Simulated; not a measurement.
# hcp Co(0001) / hcp Ru(0001) interface: specific resistance, part 3 of 3

Wanted: 2AR for the hcp Co(0001) / hcp Ru(0001) interface, at several levels. Experiment: current-perpendicular-to-plane resistances of sputtered multilayers at 4.2 K give 2AR* = 1 fΩ m² and a spin-asymmetry γ = -0.2 (J. Bass, CPP magnetoresistance of magnetic multilayers: a critical review, arXiv:1511.07387 (2015), Table 13). Those interfaces are textured, rough and intermixed over some layers.

unnamed code; plane-wave DFT, PBE, PAW files, collinear spin; ballistic transport by layer matching (Landauer), zero bias (the session's first sound run).

So far, absolute magnetization (μB): step 2 (transmission: PBE) 21.2; step 6 (LDA) 19.7; step 8 (r2SCAN, cutoff 500 eV) 25.5.

### 10. Transmission: PBE on the lower metal's lattice, k-mesh 17×17×1, in plane spacing 2.5054 Å

The common lattice is now the lower metal's own, which puts all the misfit on the upper one. To save time only the energies from -0.06 to 0.06 eV are solved. The mesh is 56×56 and the cutoff, the files' own for this level, 420 eV.

This step: plane-wave DFT, PBE, PAW files, collinear spin; ballistic transport by layer matching (Landauer), zero bias.

The cell differs from the one that the last finished run ended in (a 2.606 → 2.505 Å, b 2.606 → 2.505 Å, c 50.390 → 54.502 Å).

input.yaml reads:

```yaml
crystal:
  lattice:
    - [2.5054, 0.0, 0.0]
    - [-1.2527, 2.1697400466, 0.0]
    - [0.0, 0.0, 54.5015401793]
  atoms:
    - { symbol: Co, position: [0.0, 0.0, 0.0183481053], spin: 2.0 }
    - { symbol: Co, position: [0.3333333333, 0.6666666667, 0.0558635589], spin: 2.0 }
    - { symbol: Co, position: [0.0, 0.0, 0.0933790125], spin: 2.0 }
    - { symbol: Co, position: [0.3333333333, 0.6666666667, 0.130894466], spin: 2.0 }
    - { symbol: Co, position: [0.0, 0.0, 0.1684099196], spin: 2.0 }
    - { symbol: Co, position: [0.3333333333, 0.6666666667, 0.2059253732], spin: 2.0 }
    - { symbol: Co, position: [0.0, 0.0, 0.2434408267], spin: 2.0 }
    - { symbol: Co, position: [0.3333333333, 0.6666666667, 0.2809562803], spin: 2.0 }
    - { symbol: Co, position: [0.0, 0.0, 0.3184717339], spin: 2.0 }
    - { symbol: Co, position: [0.3333333333, 0.6666666667, 0.3559871874], spin: 2.0 }
    - { symbol: Co, position: [0.0, 0.0, 0.393502641], spin: 2.0 }
    - { symbol: Co, position: [0.3333333333, 0.6666666667, 0.4310180946], spin: 2.0 }
    - { symbol: Ru, position: [0.0, 0.0, 0.4726847613] }
    - { symbol: Ru, position: [0.3333333333, 0.6666666667, 0.518502641] }
    - { symbol: Ru, position: [0.0, 0.0, 0.5643205208] }
    - { symbol: Ru, position: [0.3333333333, 0.6666666667, 0.6101384005] }
    - { symbol: Ru, position: [0.0, 0.0, 0.6559562803] }
    - { symbol: Ru, position: [0.3333333333, 0.6666666667, 0.7017741601] }
    - { symbol: Ru, position: [0.0, 0.0, 0.7475920398] }
    - { symbol: Ru, position: [0.3333333333, 0.6666666667, 0.7934099196] }
    - { symbol: Ru, position: [0.0, 0.0, 0.8392277994] }
    - { symbol: Ru, position: [0.3333333333, 0.6666666667, 0.8850456791] }
    - { symbol: Ru, position: [0.0, 0.0, 0.9308635589] }
    - { symbol: Ru, position: [0.3333333333, 0.6666666667, 0.9766814387] }
magnetization:
  spin_polarized: true
kpoints:
  mp_grid: { grid: [17, 17, 1] }
hamiltonian:
  xc: pbe
scf:
  occupations: { method: fermi_dirac, width: 0.1 }
output:
  transmission:
    leads: [[5, 7], [17, 19]]
    kmesh: [56, 56]
    e_range: [-0.06, 0.06]
    de: 0.04
  write_potential: true
  write_density: true
  volumetric_format: npy
```

The run is started by

```sh
$ dft run input.yaml --threads 4 --pin off --max-ram 15360MiB --backend cpu --events-out ev --progress --plain --runs-dir out
```

Numbers of over 12 decimals in the logs are rounded to 6 here.

Log:

```text
[...]
Crystal: 24 atoms, lattice volume = 296.274 Å³
Basis set: ecut = 420 eV, 5769 PW (Γ)
Bands: 252, of which v1, the nominal top of the filled ones, is band 198 counted from 1 (197 counted from 0)
Symmetry: 12 space group operations
[...]
k-points: 33 of 289
[...]
Starting moments: Σ|m| = 24 μB on 12 of 24 sites
[...]
SCF iter   1: F=—  HF=-132049.915445 eV  |F-HF|=—  |Δ(HF+E_count)|=         —  Δρ=6.02e-2 (↑6.02e-2 ↓5.82e-2)  dr2=6.96e2  dr2_m=6.58e-1  M=19.110 μB ∫|m|=20.127 μB  β_m=0.30  ethr=3.10e-3  ⟨swp⟩=4.8  Hψ=49705  notcnv=0  defer=630
[...]
SCF iter  27: F=-132050.408152 eV  HF=-132050.408152 eV  |F-HF|=5.92e-8  |Δ(HF+E_count)|=  6.40e-10  Δρ=2.33e-6 (↑1.09e-6 ↓2.33e-6)  dr2=6.13e-8  dr2_m=2.15e-9  M=19.405 μB ∫|m|=21.667 μB  ethr=2.53e-11  ⟨swp⟩=7.9  Hψ=49267  notcnv=0
SCF 1 converged in 27 iterations: F = -132050.408152 eV  dr2 = 6.13e-8
[...]
transmission: 3016 of 30160 steps passed
transmission: 6032 of 30160 steps passed
[...]
transmission: 30160 of 30160 steps passed
SCF converged after 27 iterations
Magnetization: 19.4049 μB (207.7024 up, 188.2976 down)
Absolute magnetization: 21.6773 μB (∫|ρ↑−ρ↓|, with the PAW one-centre terms)
[...]
Per-site moments (μB) at R_I (Å): [(1.611135, 1.033141), (1.724759, 1.033141), (1.712606, 1.033141), (1.716355, 1.033141), (1.713779, 1.033141), (1.714151, 1.033141), (1.714151, 1.033141), (1.713779, 1.033141), (1.716355, 1.033141), (1.712606, 1.033141), (1.724759, 1.033141), (1.611135, 1.033141), (-0.0094994, 1.033477), (-0.018604, 1.033477), (0.00411794, 1.033477), (-0.012359, 1.033477), (0.00269172, 1.033477), (0.00295854, 1.033477), (0.00295854, 1.033477), (0.00269172, 1.033477), (-0.012359, 1.033477), (0.00411794, 1.033477), (-0.018604, 1.033477), (-0.0094994, 1.033477)]
Free energy (F): -132050.408152 eV
[...]
Internal energy: -132049.538685 eV  (E = F + TS)
E sigma→0 (E₀):  -132049.973418 eV
Entropy (-TS):   -0.869467 eV (-36.228 meV/atom)
Fermi energy:    21.155538 eV
[...]
--- Band table (eV; the first three rows and the last of 66) ---
  k-point 0 ↑: bands = [... 194 lower, 19.6045, 19.6832, 19.7419, 19.7459, 19.7459, 19.8813, 19.8813, 19.9979, ... 50 higher]
  k-point 1 ↑: bands = [... 194 lower, 19.4719, 19.5893, 19.5954, 19.6359, 19.6466, 19.7230, 19.7342, 19.7694, ... 50 higher]
  k-point 2 ↑: bands = [... 194 lower, 19.3439, 19.3523, 19.4195, 19.4620, 19.5643, 19.6183, 19.7128, 19.7990, ... 50 higher]
  k-point 32 ↓: bands = [... 194 lower, 21.7531, 21.7657, 21.8738, 21.9063, 21.9675, 21.9843, 21.9897, 22.0364, ... 50 higher]
--- Transmission ---
  basis      : 55 plane waves across, 52 finite elements along
  points     : 290, standing for a mesh of 56 x 56
[...]
channels       : 5.816327e-1 up, 1.296875e0 down
[...]
slowest decay  : 0.0560 /Å at (0.1786, 0.1071)
[...]
channels       : 1.755421e0 up, 1.745855e0 down
[...]
slowest decay  : 0.0085 /Å at (0.2321, 0.0893)
  junction   : crystal 0 to crystal 1, 12.94 to 35.20 Å
    transmission   : 4.568065e-1 up, 8.493466e-1 down
[...]
```

Wall time 6.5 min (4 threads of Arm Neoverse V1, shared host); peak memory 4 GiB; 25 min of CPU time.

Numbers from this step:

| Property | Result |
| --- | --- |
| free energy | -132050.4082 eV |
| energy at zero smearing | -132049.9734 eV |
| Fermi energy | 21.16 eV |
| magnetization | 19.40 μB |
| absolute magnetization | 21.68 μB |
| cell area | 5.436 Å² |
| step of the lead's potential | 2.3 meV |
| step of the upper lead's potential | 3.6 meV |

Per spin. Table of transmission, zone mean by energy, zero at the Fermi level:

```
energy (eV)   T up  T down
    -0.0600  0.440   0.839
    -0.0200  0.457   0.849
     0.0200  0.457   0.848
     0.0600  0.477   0.879
```

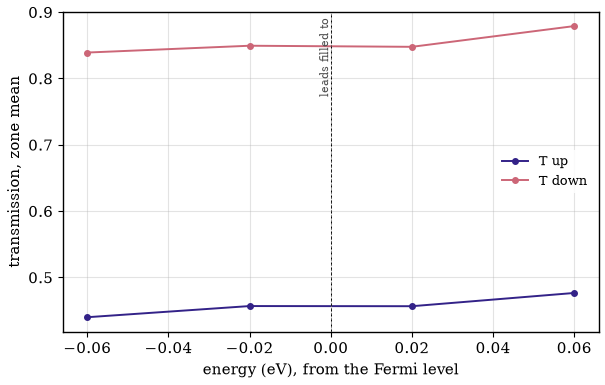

Transmission, zone mean, plotted against energy.

Nearest the Fermi level spin up passes 0.457 of 0.582 channels of the lower lead and spin down 0.849 of 1.30.

### 11. Resistance: PBE on the lower metal's lattice

This step: plane-wave DFT, PBE, PAW files, collinear spin; ballistic transport by layer matching (Landauer), zero bias; specific resistance of one interface, 1/T less the mean of the leads' 1/N.

This step gave:

```yaml
area_resistance: 0.4747 fΩ m²
t_over_the_leads_mean_channel_count: 0.4867
spin_asymmetry_gamma: -0.3518 (R down - R up) / (R down + R up)
twice_the_interface_resistance_2ar_or_2ar_star_for_magnets: 1.083 fΩ m²
```

2AR*, the mean of the two spins' resistances, is 1.08 fΩ m² here, against 1.85 in the first run; 48.7 % of the two leads' mean channel count pass, 50.3 % before.

### 12. Transmission: PBE on the upper metal's lattice, in plane spacing 2.7058 Å, lattice of Ru

And the upper metal's lattice, which puts it on the lower one. To save time only the energies from -0.06 to 0.06 eV are solved. The mesh is 52×52 and the cutoff, the files' own for this level, 420 eV.

This step: plane-wave DFT, PBE, PAW files, collinear spin; ballistic transport by layer matching (Landauer), zero bias.

The cell differs from the one that the last finished run ended in (a 2.505 → 2.706 Å, b 2.505 → 2.706 Å, c 54.502 → 46.727 Å).

input.yaml reads:

```yaml
crystal:
  lattice:
    - [2.7058, 0.0, 0.0]
    - [-1.3529, 2.3432915376, 0.0]
    - [0.0, 0.0, 46.7273913804]
  atoms:
    - { symbol: Co, position: [0.0, 0.0, 0.0214007239], spin: 2.0 }
    - { symbol: Co, position: [0.3333333333, 0.6666666667, 0.0589161774], spin: 2.0 }
    - { symbol: Co, position: [0.0, 0.0, 0.096431631], spin: 2.0 }
    - { symbol: Co, position: [0.3333333333, 0.6666666667, 0.1339470846], spin: 2.0 }
    - { symbol: Co, position: [0.0, 0.0, 0.1714625381], spin: 2.0 }
    - { symbol: Co, position: [0.3333333333, 0.6666666667, 0.2089779917], spin: 2.0 }
    - { symbol: Co, position: [0.0, 0.0, 0.2464934453], spin: 2.0 }
    - { symbol: Co, position: [0.3333333333, 0.6666666667, 0.2840088988], spin: 2.0 }
    - { symbol: Co, position: [0.0, 0.0, 0.3215243524], spin: 2.0 }
    - { symbol: Co, position: [0.3333333333, 0.6666666667, 0.359039806], spin: 2.0 }
    - { symbol: Co, position: [0.0, 0.0, 0.3965552596], spin: 2.0 }
    - { symbol: Co, position: [0.3333333333, 0.6666666667, 0.4340707131], spin: 2.0 }
    - { symbol: Ru, position: [0.0, 0.0, 0.4757373798] }
    - { symbol: Ru, position: [0.3333333333, 0.6666666667, 0.5215552596] }
    - { symbol: Ru, position: [0.0, 0.0, 0.5673731393] }
    - { symbol: Ru, position: [0.3333333333, 0.6666666667, 0.6131910191] }
    - { symbol: Ru, position: [0.0, 0.0, 0.6590088988] }
    - { symbol: Ru, position: [0.3333333333, 0.6666666667, 0.7048267786] }
    - { symbol: Ru, position: [0.0, 0.0, 0.7506446584] }
    - { symbol: Ru, position: [0.3333333333, 0.6666666667, 0.7964625381] }
    - { symbol: Ru, position: [0.0, 0.0, 0.8422804179] }
    - { symbol: Ru, position: [0.3333333333, 0.6666666667, 0.8880982977] }
    - { symbol: Ru, position: [0.0, 0.0, 0.9339161774] }
    - { symbol: Ru, position: [0.3333333333, 0.6666666667, 0.9797340572] }
magnetization:
  spin_polarized: true
kpoints:
  mp_grid: { grid: [16, 16, 1] }
hamiltonian:
  xc: pbe
scf:
  occupations: { method: fermi_dirac, width: 0.1 }
output:
  transmission:
    leads: [[5, 7], [17, 19]]
    kmesh: [52, 52]
    e_range: [-0.06, 0.06]
    de: 0.04
  write_potential: true
  write_density: true
  volumetric_format: npy
```

Log:

```text
[...]
Crystal: 24 atoms, lattice volume = 296.274 Å³
Basis set: ecut = 420 eV, 5875 PW (Γ)
Bands: 252, of which v1, the nominal top of the filled ones, is band 198 counted from 1 (197 counted from 0)
Symmetry: 12 space group operations
[...]
k-points: 30 of 256
[...]
Starting moments: Σ|m| = 24 μB on 12 of 24 sites
[...]
SCF iter   1: F=—  HF=-132053.688073 eV  |F-HF|=—  |Δ(HF+E_count)|=         —  Δρ=6.75e-2 (↑6.75e-2 ↓6.20e-2)  dr2=6.15e2  dr2_m=1.71e0  M=18.066 μB ∫|m|=19.073 μB  β_m=0.30  ethr=3.10e-3  ⟨swp⟩=4.6  Hψ=44857  notcnv=0  defer=632
[...]
SCF iter  23: F=-132055.194264 eV  HF=-132055.194264 eV  |F-HF|=2.71e-8  |Δ(HF+E_count)|=   1.02e-9  Δρ=6.88e-7 (↑3.26e-7 ↓6.88e-7)  dr2=2.72e-8  dr2_m=1.23e-10  M=18.492 μB ∫|m|=20.472 μB  ethr=2.22e-11  ⟨swp⟩=9.3  Hψ=35602  notcnv=0
SCF 1 converged in 23 iterations: F = -132055.194264 eV  dr2 = 2.72e-8
[...]
transmission: 2321 of 23184 steps passed
transmission: 4637 of 23184 steps passed
[...]
transmission: 23184 of 23184 steps passed
SCF converged after 23 iterations
Magnetization: 18.4918 μB (207.2459 up, 188.7541 down)
Absolute magnetization: 20.4816 μB (∫|ρ↑−ρ↓|, with the PAW one-centre terms)
[...]
Per-site moments (μB) at R_I (Å): [(1.353605, 0.968581), (1.642186, 0.968581), (1.660245, 0.968581), (1.663771, 0.968581), (1.665445, 0.968581), (1.666538, 0.968581), (1.666538, 0.968581), (1.665445, 0.968581), (1.663771, 0.968581), (1.660245, 0.968581), (1.642186, 0.968581), (1.353605, 0.968581), (-0.00206258, 1.029695), (-0.044481, 1.093251), (0.010199, 1.093251), (-0.00098971, 1.093251), (-0.00618484, 1.093251), (0.0033325, 1.093251), (0.0033325, 1.093251), (-0.00618484, 1.093251), (-0.00098971, 1.093251), (0.010199, 1.093251), (-0.044481, 1.093251), (-0.00206258, 1.029695)]
Free energy (F): -132055.194264 eV
[...]
Internal energy: -132054.344459 eV  (E = F + TS)
E sigma→0 (E₀):  -132054.769361 eV
Entropy (-TS):   -0.849805 eV (-35.409 meV/atom)
Fermi energy:    21.165759 eV
[...]
--- Band table (eV; the first three rows and the last of 60) ---
  k-point 0 ↑: bands = [... 194 lower, 19.8085, 19.9048, 19.9048, 19.9797, 19.9797, 20.2073, 20.2073, 20.2413, ... 50 higher]
  k-point 1 ↑: bands = [... 194 lower, 19.7138, 19.8608, 19.8814, 19.9445, 19.9705, 20.1773, 20.1804, 20.1946, ... 50 higher]
  k-point 2 ↑: bands = [... 194 lower, 19.6268, 19.7184, 19.7461, 19.8155, 19.8667, 19.9139, 19.9248, 19.9449, ... 50 higher]
  k-point 29 ↓: bands = [... 194 lower, 22.0080, 22.0346, 22.0734, 22.0901, 22.1328, 22.1388, 22.1903, 22.2193, ... 50 higher]
--- Transmission ---
  basis      : 55 plane waves across, 46 finite elements along
  points     : 252, standing for a mesh of 52 x 52
[...]
channels       : 7.148669e-1 up, 1.632396e0 down
[...]
slowest decay  : 0.0094 /Å at (0.0577, 0.0385)
[...]
channels       : 1.397929e0 up, 1.397929e0 down
[...]
slowest decay  : 0.0532 /Å at (0.3077, 0.0000)
  junction   : crystal 0 to crystal 1, 11.34 to 30.42 Å
    transmission   : 3.596776e-1 up, 9.386544e-1 down
[...]
```

Run time: 6 min. Hardware: 4 threads; peak memory 3.8 GiB; 23 min of CPU time.

This step gave:

* free energy: -132055.1943 eV
* energy at zero smearing: -132054.7694 eV
* Fermi energy: 21.17 eV
* magnetization: 18.49 μB
* absolute magnetization: 20.48 μB
* cell area: 6.340 Å²
* step of the lead's potential: 2.9 meV
* step of the upper lead's potential: 3.9 meV

Per spin. The transmission, zone mean by energy, zero at the Fermi level:

```
energy (eV)   T up  T down
    -0.0600  0.364   0.949
    -0.0200  0.360   0.939
     0.0200  0.365   0.928
     0.0600  0.368   0.945
```

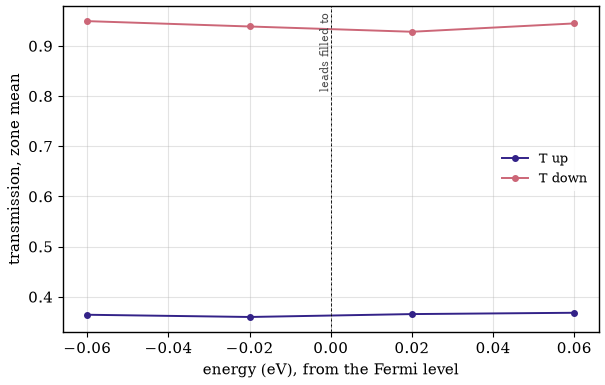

Transmission, zone mean, plotted against energy.

Nearest the Fermi level spin up passes 0.360 of 0.715 channels of the lower lead and spin down 0.939 of 1.63.

### 13. Resistance: PBE on the upper metal's lattice

This step: plane-wave DFT, PBE, PAW files, collinear spin; ballistic transport by layer matching (Landauer), zero bias; specific resistance of one interface, 1/T less the mean of the leads' 1/N.

Numbers from this step:

- area resistance: 0.5309 fΩ m²
- T over the leads' mean channel count: 0.5064
- spin asymmetry γ: -0.6161 (R down - R up) / (R down + R up)
- twice the interface resistance (2AR, or 2AR* for magnets): 1.712 fΩ m²

2AR*, the mean of the two spins' resistances, is 1.71 fΩ m² here, against 1.85 in the first run; 50.6 % of the two leads' mean channel count pass, 50.3 % before.

### 14. Summary of results

```yaml
2ar_star_pbe: 1.85 fΩ m²
spin_asymmetry_gamma_pbe: -0.631
2ar_star_lda: 1.83 fΩ m²
spin_asymmetry_gamma_lda: -0.681
2ar_star_r2scan: 1.94 fΩ m²
spin_asymmetry_gamma_r2scan: -0.389
2ar_star_pbe_on_the_lower_metal_s_lattice: 1.08 fΩ m²
spin_asymmetry_gamma_pbe_on_the_lower_metal_s_lattice: -0.352
2ar_star_pbe_on_the_upper_metal_s_lattice: 1.71 fΩ m²
spin_asymmetry_gamma_pbe_on_the_upper_metal_s_lattice: -0.616
twice_the_interface_resistance_2ar_or_2ar_star_for_magnets_measured: 1 fΩ m² at 4.2 K (measured, sputtered multilayers; J. Bass, CPP magnetoresistance of magnetic multilayers: a critical review, arXiv:1511.07387 (2015), Table 13)
spin_asymmetry_gamma_measured: -0.2 at 4.2 K (measured, sputtered multilayers; J. Bass, CPP magnetoresistance of magnetic multilayers: a critical review, arXiv:1511.07387 (2015), Table 13)
```

In words: One interface gives 2AR* = 1.85 fΩ m² (PBE). The functionals span 1.83 to 1.94 fΩ m². A mesh a third as fine gives 1.84 against 1.85 fΩ m². The misfit of 7.7 % is shared out in plane at constant volume, which leaves both metals far from their own cubic or hexagonal shape; the values belong to these strained forms. With a misfit of 7.7 %, the choice of the common lattice gives 1.08 on the lower metal's and 1.71 fΩ m² on the upper one's. Against the measured 1 fΩ m², PBE gives 1.85, a ratio of 1.8: a clear miss. A misfit of 7.7 % forced into one lattice distorts both Fermi surfaces, while real films relax by dislocations. The computed spin asymmetry is -0.63 against -0.2, the same sign. The formula assumes diffuse scattering between interfaces; layers sit on ideal sites at each metal's own atomic volume. One magnetic start was tried, and the two spins conduct in parallel without mixing.

[Logs are printed without paths, hosts, clocks, repeated set-up lines and the standing remarks that a program may print on its own settings, such as how far it seeks lower states.]

[Hosts, paths, dates, database ids (printed as entryN), source tags and the programs' standing remarks are cut or masked in the printed files.]
